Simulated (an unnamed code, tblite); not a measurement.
# NiCl2: which spin state is lowest

Aim: set other spin states of NiCl2 against its triplet, on many levels of theory.

Method: as each input shows; program: unnamed code, Gaussian basis.

Levels to be run: singlet, relaxed (GFN1-xTB, GFN2-xTB, PBE0-D4/def2-TZVP, PBE-D4/def2-TZVP, r2SCAN-D4/def2-TZVP, BHLYP-D4/def2-TZVP, BLYP-D4/def2-TZVP, HSE06-D4/def2-TZVP, ωB97M-V/def2-TZVP, r2SCAN0-D4/def2-TZVP, PBE-QIDH/def2-TZVP, revPBE-D4/def2-TZVP, CAM-B3LYP-D4/def2-TZVP, LC-ωPBE/def2-TZVP, LDA/def2-TZVP, ωB97X-V/def2-TZVP, HF/def2-TZVP, B2PLYP/def2-TZVP, r2SCANh-D4/def2-TZVP, B3LYP-D4/def2-TZVP, B97M-V/def2-TZVP, PBE+5HF/def2-TZVP, PBE+10HF/def2-TZVP, PBE+15HF/def2-TZVP, PBE+35HF/def2-TZVP, PBE+50HF/def2-TZVP, HF/6-31G, B3LYP-D4/6-31G, CCSD(T)/def2-TZVPP, MP2/def2-TZVP, MP2/def2-QZVPP); broken-symmetry singlet, at the geometry of the singlet (PBE0-D4/def2-TZVP, PBE-D4/def2-TZVP, r2SCAN-D4/def2-TZVP); the triplet's energies come from earlier runs.

2 further runs of the same task are left out: 2 that didn't finish.

**1. The geometry**

The geometry is that of the triplet, from an earlier relaxation (PBE-D4/def2-TZVP).

3 atoms, charge 0, spin multiplicity 3.

Atoms are counted from 1 here; the program's logs count them from 0.

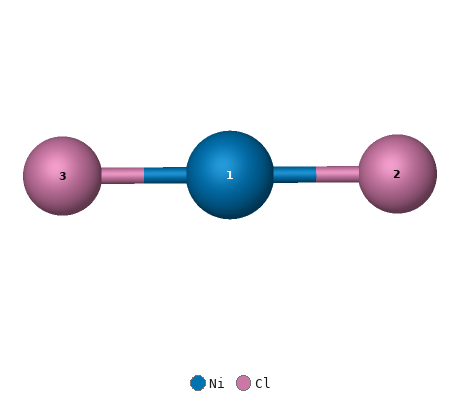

The structure; nickel blue, chlorine pink; atoms are numbered from 1 in the order of the file.

Formally the metal is d8. No spin-orbit coupling is included.

**2. Relaxing the singlet**

The input, in.yaml:

```yaml
crystal:
  periodic: [false, false, false]
  atoms:
    - {symbol: Ni, position_ang: [-0.000049, -0.000028, -0.000001]}
    - {symbol: Cl, position_ang: [-0.016092, -0.020217, 2.051591]}
    - {symbol: Cl, position_ang: [0.016141, 0.020244, -2.051590]}
basis:
  gaussian: {orbitals: def2-TZVP}
hamiltonian: {xc: pbe, dispersion: d4}
scf: {lower_state_search: "off"}
output: {orbitals: {seedname: orbitals}}
relax: {f_tol: 0.02, max_steps: 100}
```

The run is started by

```console
$ dft run in.yaml --threads 2 --pin off --events-out ev --progress --plain --max-ram 4352MiB
```

What it wrote, shortened:

```text
Functional definition: PBE
  name "PBE"
  cite "Perdew, Burke & Ernzerhof, Phys. Rev. Lett. 77, 3865 (1996) doi:10.1103/PhysRevLett.77.3865"
  parent pbe
[...]
959 factors; their error is unknown
[...]
mean field -66074.64102750 eV, -2428.1982707604 hartree, gradient 8.1e-7 eV, S^2 0.000000; 0 other end points of the search recorded, 0 dependent functions left out
[...]
reference -66074.64106505 eV, -2428.1982721404 hartree; 31, 31 occupied and 88, 88 virtual orbitals, 959 factors
relax step   1: F+E_penalty+E_count = -66074.71299591 eV  Δ(F+E_penalty+E_count) = +0.000e0 eV  max|allowed force component| = 1.574e-1 eV/Å  Δτ_max = 0.0000 Å  (41 SCF iters, accepted)
[...]
relax step   3: F+E_penalty+E_count = -66074.71462797 eV  Δ(F+E_penalty+E_count) = -4.764e-5 eV  max|allowed force component| = 1.135e-3 eV/Å  Δτ_max = 0.0018 Å  (14 SCF iters, accepted)
Total energy: -66074.71466554 eV, -2428.2009769083 hartree
Atom 0 at    -0.000003    -0.000002    -0.000000 Å, force     0.000008     0.000004     0.000000 eV/Å
Atom 1 at    -0.016034    -0.020128     2.041242 Å, force    -0.000013    -0.000013     0.001135 eV/Å
Atom 2 at     0.016037     0.020129    -2.041242 Å, force     0.000005     0.000009    -0.001135 eV/Å
Dipole moment:    -0.000001    -0.000000    -0.000000 e Å
Checks for a lower state left out: stability, starts, cluster_reference, orbital_swaps, neighbouring_geometries, increment
```

Wall time 4.3 s (2 threads of AMD EPYC 7R43, shared host).

Relaxation path:

```tsv
step	energy from step 1 (eV)	largest force component (eV/Å)
1	0.0000	0.1574
2	-0.0016	0.0273
3	-0.0016	0.0011
```

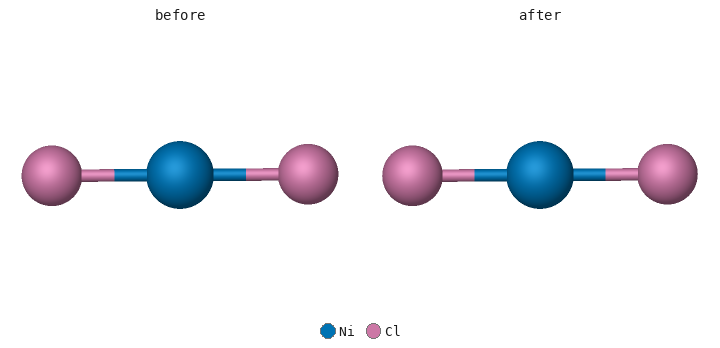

The geometry before (left) and after (right).

Close pairs (by a distance rule), those that changed most:

```tsv
bond	before (Å)	after (Å)	change (Å)
Ni1–Cl3	2.052	2.041	-0.010
Ni1–Cl2	2.052	2.041	-0.010
```

**3. Singlet, GFN1-xTB**

Tight binding, by tblite at 300 K electronic temperature and without a spin-polarisation term:

```python
tblite.interface.Calculator('GFN1-xTB', numbers, positions, charge=0, uhf=0).singlepoint()
```

Energy -343.7869 eV, HOMO -12.21 eV, LUMO -3.24 eV.

**4. Singlet, GFN2-xTB**

Tight binding, by tblite at 300 K electronic temperature and without a spin-polarisation term:

```python
tblite.interface.Calculator('GFN2-xTB', numbers, positions, charge=0, uhf=0).singlepoint()
```

Energy -377.9080 eV, HOMO -11.37 eV, LUMO -0.15 eV.

**5. Singlet, PBE0-D4/def2-TZVP**

start.molden holds the orbitals of an earlier run on this state, given as this run's starting guess.

The input, in.yaml:

```yaml
crystal:
  periodic: [false, false, false]
  atoms:
    - {symbol: Ni, position_ang: [-0.000003, -0.000002, -0.000000]}
    - {symbol: Cl, position_ang: [-0.016034, -0.020128, 2.041242]}
    - {symbol: Cl, position_ang: [0.016037, 0.020129, -2.041242]}
basis:
  gaussian: {orbitals: def2-TZVP, initial_orbitals: start.molden}
hamiltonian: {xc: pbe0, dispersion: d4}
output: {orbitals: {seedname: orbitals}}
```

The command is unchanged.

What it wrote, shortened:

```text
Functional definition: PBE0
  name "PBE0"
  cite "Adamo & Barone, J. Chem. Phys. 110, 6158 (1999) doi:10.1063/1.478522"
  cite "Perdew, Burke & Ernzerhof, Phys. Rev. Lett. 77, 3865 (1996) doi:10.1103/PhysRevLett.77.3865"
  parent pbe
[...]
1074 factors; their error is unknown
[...]
mean field -66075.81728381 eV, -2428.2414973826 hartree, gradient 6.6e-6 eV, S^2 0.000000; 6 other end points of the search recorded, 0 dependent functions left out
reference -66075.81731110 eV, -2428.2414983852 hartree; 31, 31 occupied and 88, 88 virtual orbitals, 1074 factors
Total energy: -66075.87923466 eV, -2428.2437740343 hartree
```

Wall time 28 s (2 threads of AMD EPYC 7R43, shared host).

Report: HOMO -8.47 eV, LUMO -5.95 eV; the next solution that the search met lies 0.039 eV higher.

**6. Singlet, PBE-D4/def2-TZVP**

in.yaml: that of step 5 with these lines changed.

```diff
@@ -8,3 +8,4 @@
   gaussian: {orbitals: def2-TZVP, initial_orbitals: start.molden}
-hamiltonian: {xc: pbe0, dispersion: d4}
+hamiltonian: {xc: pbe, dispersion: d4}
+scf: {omitted_lower_state_checks: [starts]}
 output: {orbitals: {seedname: orbitals}}
```

Same command.

What it wrote, shortened:

```text
Functional definition: PBE
  name "PBE"
  cite "Perdew, Burke & Ernzerhof, Phys. Rev. Lett. 77, 3865 (1996) doi:10.1103/PhysRevLett.77.3865"
  parent pbe
[...]
959 factors; their error is unknown
[...]
mean field -66074.64236932 eV, -2428.1983200714 hartree, gradient 4.1e-7 eV, S^2 0.000000; 0 other end points of the search recorded, 0 dependent functions left out
reference -66074.64240689 eV, -2428.1983214521 hartree; 31, 31 occupied and 88, 88 virtual orbitals, 959 factors
Total energy: -66074.71466554 eV, -2428.2009769083 hartree
Checks for a lower state left out: starts
```

It took 7.5 s on 2 threads of AMD EPYC 7R43, shared host.

HOMO -6.13 eV, LUMO -7.06 eV. Doubts: an empty level lies below a filled one.

**7. Singlet, r2SCAN-D4/def2-TZVP**

in.yaml: that of step 6 with these lines changed.

```diff
@@ -8,3 +8,3 @@
   gaussian: {orbitals: def2-TZVP, initial_orbitals: start.molden}
-hamiltonian: {xc: pbe, dispersion: d4}
+hamiltonian: {xc: r2scan, dispersion: d4}
 scf: {omitted_lower_state_checks: [starts]}
```

The command is unchanged.

What it wrote, shortened:

```text
Functional definition: r2SCAN
  name "r2SCAN"
  cite "Furness, Kaplan, Ning, Perdew & Sun, J. Phys. Chem. Lett. 11, 8208 (2020) doi:10.1021/acs.jpclett.0c02405"
  cite "Furness, Kaplan, Ning, Perdew & Sun, J. Phys. Chem. Lett. 11, 9248 (2020) doi:10.1021/acs.jpclett.0c03077"
  parent r2scan
[...]
959 factors; their error is unknown
[...]
mean field -66088.93218104 eV, -2428.7234609660 hartree, gradient 1.5e-7 eV, S^2 0.000000; 0 other end points of the search recorded, 0 dependent functions left out
reference -66088.93219145 eV, -2428.7234613488 hartree; 31, 31 occupied and 88, 88 virtual orbitals, 959 factors
Total energy: -66088.94785570 eV, -2428.7240369990 hartree
Checks for a lower state left out: starts
```

Wall time 46 s (2 threads of AMD EPYC 7R43, shared host).

HOMO -6.57 eV, LUMO -7.10 eV. Doubts: an empty level lies below a filled one.

**8. Singlet, BHLYP-D4/def2-TZVP**

in.yaml: that of step 7 with these lines changed.

```diff
@@ -8,3 +8,3 @@
   gaussian: {orbitals: def2-TZVP, initial_orbitals: start.molden}
-hamiltonian: {xc: r2scan, dispersion: d4}
+hamiltonian: {xc: {name: BHLYP}, dispersion: d4}
 scf: {omitted_lower_state_checks: [starts]}
```

Same command.

What it wrote, shortened:

```text
Functional definition: BHLYP
  name "BHLYP"
  cite "Becke, J. Chem. Phys. 98, 1372 (1993) doi:10.1063/1.464304"
  cite "Becke, Phys. Rev. A 38, 3098 (1988) doi:10.1103/PhysRevA.38.3098"
  cite "Lee, Yang & Parr, Phys. Rev. B 37, 785 (1988) doi:10.1103/PhysRevB.37.785"
[...]
1144 factors; their error is unknown
[...]
mean field -66088.96204056 eV, -2428.7245582830 hartree, gradient 2.9e-6 eV, S^2 0.000000; 0 other end points of the search recorded, 0 dependent functions left out
reference -66088.96219323 eV, -2428.7245638936 hartree; 31, 31 occupied and 88, 88 virtual orbitals, 1144 factors
Total energy: -66089.07513758 eV, -2428.7287145220 hartree
Checks for a lower state left out: starts
```

Wall time 8 s (2 threads of AMD EPYC 7R43, shared host).

Report: HOMO -9.98 eV, LUMO -4.45 eV.

**9. Singlet, BLYP-D4/def2-TZVP**

in.yaml: that of step 8 with these lines changed.

```diff
@@ -8,3 +8,3 @@
   gaussian: {orbitals: def2-TZVP, initial_orbitals: start.molden}
-hamiltonian: {xc: {name: BHLYP}, dispersion: d4}
+hamiltonian: {xc: {name: BLYP}, dispersion: d4}
 scf: {omitted_lower_state_checks: [starts]}
```

Launched as before.

What it wrote, shortened:

```text
Functional definition: BLYP
  name "BLYP"
  cite "Becke, Phys. Rev. A 38, 3098 (1988) doi:10.1103/PhysRevA.38.3098"
  cite "Lee, Yang & Parr, Phys. Rev. B 37, 785 (1988) doi:10.1103/PhysRevB.37.785"
[...]
959 factors; their error is unknown
[...]
mean field -66093.77410849 eV, -2428.9013985177 hartree, gradient 1.3e-6 eV, S^2 0.000000; 0 other end points of the search recorded, 0 dependent functions left out
reference -66093.77441914 eV, -2428.9014099342 hartree; 31, 31 occupied and 88, 88 virtual orbitals, 959 factors
Total energy: -66093.92711506 eV, -2428.9070214057 hartree
Checks for a lower state left out: starts
```

It took 7.5 s on 2 threads of AMD EPYC 7R43, shared host.

Report: HOMO -6.03 eV, LUMO -6.88 eV. Doubts: an empty level lies below a filled one.

**10. Singlet, HSE06-D4/def2-TZVP**

in.yaml: that of step 9 with these lines changed.

```diff
@@ -8,3 +8,3 @@
   gaussian: {orbitals: def2-TZVP, initial_orbitals: start.molden}
-hamiltonian: {xc: {name: BLYP}, dispersion: d4}
+hamiltonian: {xc: hse06, dispersion: d4}
 scf: {omitted_lower_state_checks: [starts]}
```

Same command.

What it wrote, shortened:

```text
Functional definition: HSE06
  name "HSE06"
  cite "Heyd, Scuseria & Ernzerhof, J. Chem. Phys. 118, 8207 (2003) doi:10.1063/1.1564060"
  cite "Krukau, Vydrov, Izmaylov & Scuseria, J. Chem. Phys. 125, 224106 (2006) doi:10.1063/1.2404663"
  cite "Heyd & Scuseria, J. Chem. Phys. 120, 7274 (2004) doi:10.1063/1.1668634"
  cite "Ernzerhof & Perdew, J. Chem. Phys. 109, 3313 (1998) doi:10.1063/1.476928"
[...]
1074 factors; their error is unknown
53 factors; integrals over basis functions are off by at most 5.7e-6 eV
[...]
mean field -66075.29393299 eV, -2428.2222645945 hartree, gradient 1.1e-6 eV, S^2 0.000000; 0 other end points of the search recorded, 0 dependent functions left out
reference -66075.29396933 eV, -2428.2222659301 hartree; 31, 31 occupied and 88, 88 virtual orbitals, 1074 factors
Total energy: -66075.35319392 eV, -2428.2244423934 hartree
Checks for a lower state left out: starts
```

It took 14 s on 2 threads of AMD EPYC 7R43, shared host.

HOMO -8.06 eV, LUMO -6.33 eV.

**11. Singlet, ωB97M-V/def2-TZVP**

in.yaml: that of step 10 with these lines changed.

```diff
@@ -8,3 +8,3 @@
   gaussian: {orbitals: def2-TZVP, initial_orbitals: start.molden}
-hamiltonian: {xc: hse06, dispersion: d4}
+hamiltonian: {xc: {name: wB97M-V}}
 scf: {omitted_lower_state_checks: [starts]}
```

The command is unchanged.

What it wrote, shortened:

```text
Functional definition: wB97M-V
  name "wB97M-V"
  cite "Mardirossian & Head-Gordon, J. Chem. Phys. 144, 214110 (2016) doi:10.1063/1.4952647"
  cite "Becke, J. Chem. Phys. 107, 8554 (1997) doi:10.1063/1.475007"
  cite "Vydrov & Van Voorhis, J. Chem. Phys. 133, 244103 (2010) doi:10.1063/1.3521275"
  # Of w^i u^j: cxij and so on, Table III.
[...]
  gx(w, u) = 1 - cx + cx01*u + cx10*w
[...]
1038 factors; their error is unknown
153 factors; integrals over basis functions are off by at most 5.4e-5 eV
[...]
mean field -66087.06143241 eV, -2428.6547122219 hartree, gradient 4.6e-6 eV, S^2 0.000000; 0 other end points of the search recorded, 0 dependent functions left out
reference -66087.06147131 eV, -2428.6547136516 hartree; 31, 31 occupied and 88, 88 virtual orbitals, 1038 factors
Total energy: -66087.06147131 eV, -2428.6547136516 hartree
Checks for a lower state left out: starts
```

It took 55 s on 2 threads of AMD EPYC 7R43, shared host.

Report: HOMO -10.89 eV, LUMO -3.69 eV.

**12. Singlet, r2SCAN0-D4/def2-TZVP**

in.yaml: that of step 11 with these lines changed.

```diff
@@ -8,3 +8,3 @@
   gaussian: {orbitals: def2-TZVP, initial_orbitals: start.molden}
-hamiltonian: {xc: {name: wB97M-V}}
+hamiltonian: {xc: {name: r2SCAN0}, dispersion: d4}
 scf: {omitted_lower_state_checks: [starts]}
```

Launched as before.

What it wrote, shortened:

```text
Functional definition: r2SCAN0
  name "r2SCAN0"
  cite "Bursch, Neugebauer, Ehlert & Grimme, J. Chem. Phys. 156, 134105 (2022) doi:10.1063/5.0086040"
  cite "Furness, Kaplan, Ning, Perdew & Sun, J. Phys. Chem. Lett. 11, 8208 (2020) doi:10.1021/acs.jpclett.0c02405"
  cite "Furness, Kaplan, Ning, Perdew & Sun, J. Phys. Chem. Lett. 11, 9248 (2020) doi:10.1021/acs.jpclett.0c03077"
  parent r2scan
[...]
1074 factors; their error is unknown
[...]
mean field -66086.85571176 eV, -2428.6471521277 hartree, gradient 8.0e-6 eV, S^2 0.000000; 0 other end points of the search recorded, 0 dependent functions left out
reference -66086.85571936 eV, -2428.6471524068 hartree; 31, 31 occupied and 88, 88 virtual orbitals, 1074 factors
Total energy: -66086.87557611 eV, -2428.6478821289 hartree
Checks for a lower state left out: starts
```

Wall time 25 s (2 threads of AMD EPYC 7R43, shared host).

From the report: HOMO -8.79 eV, LUMO -5.90 eV.

**13. Singlet, PBE-QIDH/def2-TZVP**

in.yaml: that of step 12 with these lines changed.

```diff
@@ -8,4 +8,3 @@
   gaussian: {orbitals: def2-TZVP, initial_orbitals: start.molden}
-hamiltonian: {xc: {name: r2SCAN0}, dispersion: d4}
+hamiltonian: {xc: {name: PBE-QIDH}}
 scf: {omitted_lower_state_checks: [starts]}
-output: {orbitals: {seedname: orbitals}}
```

The command is unchanged.

What it wrote, shortened:

```text
Functional definition: PBE-QIDH
  name "PBE-QIDH"
  cite "Brémond, Sancho-García, Pérez-Jiménez & Adamo, J. Chem. Phys. 141, 031101 (2014) doi:10.1063/1.4890314"
  cite "Perdew, Burke & Ernzerhof, Phys. Rev. Lett. 77, 3865 (1996) doi:10.1103/PhysRevLett.77.3865"
[...]
860 factors; integrals over basis functions are off by at most 1.1e-3 eV
[...]
15 core orbitals not correlated: weight in the atoms' cores, before any rotation towards them, 1.000 or more for the frozen orbitals, at most 0.000 for the correlated occupied ones
reference -66056.14450347 eV, -2427.5185360398 hartree; 16, 16 occupied and 88, 88 virtual orbitals, 860 factors
second order -29.03589960 eV of doubles, -0.00000000 eV of singles
Total energy: -66065.82313667 eV, -2427.8742192495 hartree
Checks for a lower state left out: starts
```

Run time: 6.5 s. Hardware: 2 threads of AMD EPYC 7R43, shared host.

 Doubts: restricted state is unstable towards broken spin symmetry.

**14. Singlet, revPBE-D4/def2-TZVP**

in.yaml: that of step 13 with these lines changed.

```diff
@@ -8,3 +8,4 @@
   gaussian: {orbitals: def2-TZVP, initial_orbitals: start.molden}
-hamiltonian: {xc: {name: PBE-QIDH}}
+hamiltonian: {xc: {name: revPBE}, dispersion: d4}
 scf: {omitted_lower_state_checks: [starts]}
+output: {orbitals: {seedname: orbitals}}
```

Launched as before.

What it wrote, shortened:

```text
Functional definition: revPBE
  name "revPBE"
  cite "Zhang & Yang, Phys. Rev. Lett. 80, 890 (1998) doi:10.1103/PhysRevLett.80.890"
  cite "Perdew, Burke & Ernzerhof, Phys. Rev. Lett. 77, 3865 (1996) doi:10.1103/PhysRevLett.77.3865"
[...]
959 factors; their error is unknown
[...]
mean field -66084.01974959 eV, -2428.5429324401 hartree, gradient 7.6e-7 eV, S^2 0.000000; 0 other end points of the search recorded, 0 dependent functions left out
reference -66084.01979632 eV, -2428.5429341574 hartree; 31, 31 occupied and 88, 88 virtual orbitals, 959 factors
Total energy: -66084.18680311 eV, -2428.5490715437 hartree
Checks for a lower state left out: starts
```

Run time: 8 s. Hardware: 2 threads of AMD EPYC 7R43, shared host.

From the report: HOMO -6.06 eV, LUMO -6.98 eV. Doubts: an empty level lies below a filled one.

(Continued in part 2 of 3.)
